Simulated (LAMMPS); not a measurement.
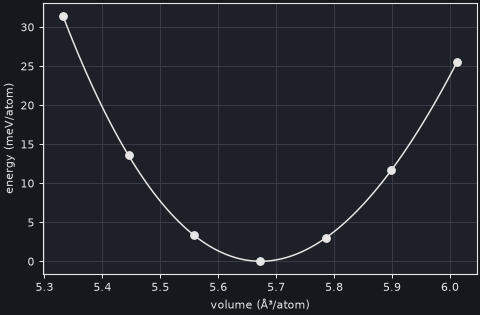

Computed with LAMMPS 22 Jul 2025 update 4: interatomic potential or force field; energies at scaled volumes of the given cell, shape and fractions fixed unless a setting frees them, counted from the fit's minimum, third-order Birch-Murnaghan fit.

- method: MEAM
- potentials: SiC.meam

Cell as given: a = 2.522 Å, b = 2.522 Å, c = 4.119 Å, α = 90.00°, β = 90.00°, γ = 120.00°; 4 atoms.

Energy against volume for C, space group P6_3/mmc (No. 194).

A third-order Birch–Murnaghan fit gives V0 = 5.67 Å³/atom, B0 = 444 GPa and B′ = 3.9. The energy is 31.45 meV/atom at volume 5.3318 Å³/atom and 25.54 meV/atom at 6.0124 Å³/atom; the lowest computed point is at volume 5.6721 Å³/atom (0.00 meV/atom).

Caveats: shape and atomic fractions are frozen while scaling, which makes layered, chain and framework solids too stiff.

Cost: the LAMMPS run behind this needed 0.08 s of wall time on one thread of Arm Neoverse V2. The command was `lmp -in in.lammps -log none -nocite`. The host was shared with other jobs.
